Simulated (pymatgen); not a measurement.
# X-ray and neutron powder patterns of CoMoP₂

CoMoP₂ in the hexagonal space group P6₃/mmc, with a = 3.294 Å and c = 11.106 Å (computed by DFT). Both patterns were computed from this one structure by kinematic theory, for Co Kα radiation (1.7903 Å) and neutrons of 2.52 Å (nuclear scattering alone). The axis d doesn’t depend on the wavelength, so lines of the same planes stand at the same place.

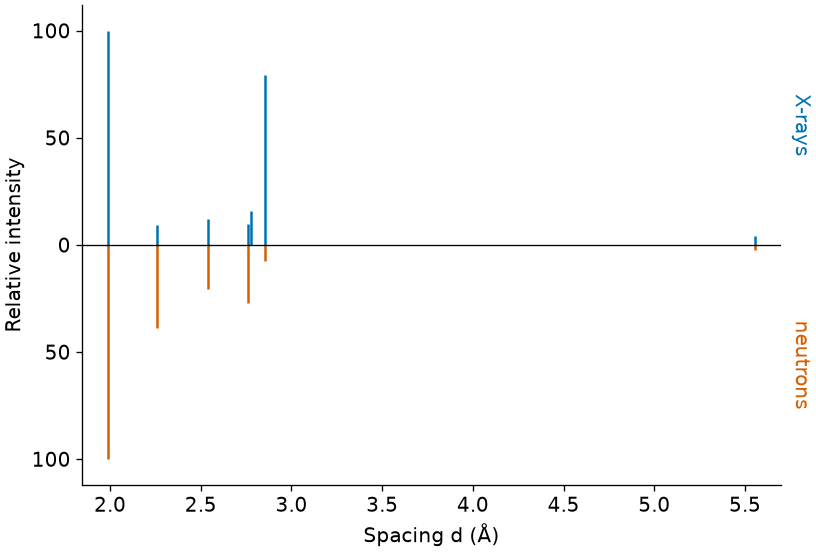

(104), at d = 1.990 Å, is the strongest line with both in the range shown. (103) goes from 9 % with X-rays to 39 % with neutrons. (100) goes from 79 % with X-rays to 8 % with neutrons. X-rays scatter from electrons, so Mo with 42 of them outweighs P with 15, and the atoms' scattering falls off towards small d. Neutrons scatter from nuclei, without such a fall-off, and with scattering lengths that have nothing to do with the number of electrons: 6.7 fm for Mo, 2.5 fm for Co and 5.1 fm for P. The X-ray pattern was computed with B factors of 1.3 to 1.8 Å², the neutron pattern with the atoms at rest. Both patterns are scaled to their strongest line in the range shown, and some weak lines are left out. The structure is taken as given: this run doesn't tell whether it is the form that the compound takes at room conditions.

Run times and hardware (pymatgen, CoMoP2), all on 1 thread of Arm Neoverse V2, shared host:

| run | wall time |
| --- | --- |
| X-ray powder pattern | 1.3 s |
| neutron powder pattern | 1.3 s |
